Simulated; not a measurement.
# Neighbours in ZnGa₂S₄, shell by shell

ZnGa₂S₄ (space group P4̄2m, No. 111), a = 5.158 Å and c = 5.325 Å. Cell and atoms were relaxed with PBEsol.

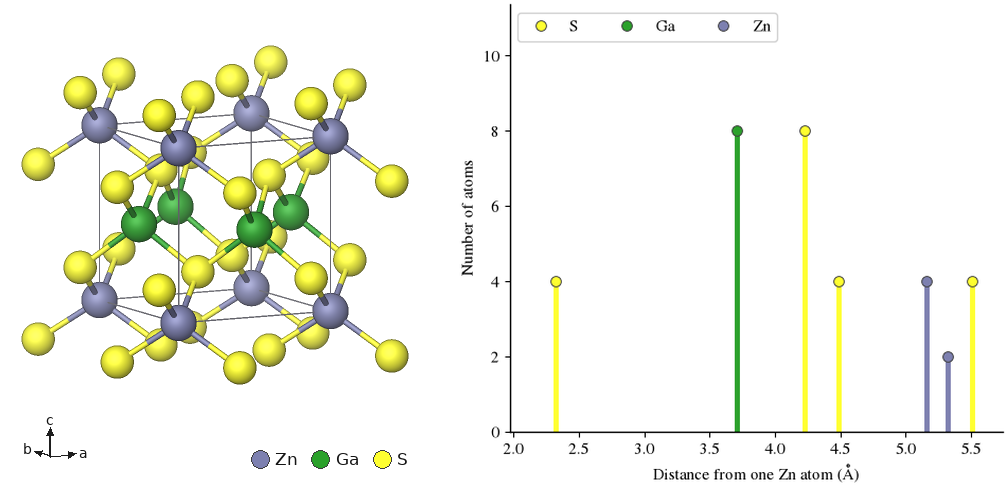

Counting outward from one Zn, the atoms come in shells: 4 S at 2.32 Å, 8 Ga at 3.71 Å, 8 S at 4.23 Å and 4 S at 4.49 Å. A pair distribution function has its peaks at these distances, each broadened by the atoms' motion. The nearest other Zn atoms lie 5.16 Å away, 2.22 times as far as the first shell.

```
distance (Å)  element  atoms
       2.320        S      4
       3.707       Ga      8
       4.227        S      8
       4.486        S      4
       5.158       Zn      4
       5.325       Zn      2
       5.509        S      4
```

Whether ZnGa₂S₄ takes this structure at room conditions isn't tested here.

Measured cost: 14 s on 4 threads of Arm Neoverse V1, shared host (cell relaxation, PBEsol, ZnGa2S4, 7 atoms, k-mesh 5×5×5, cutoff 420 eV).
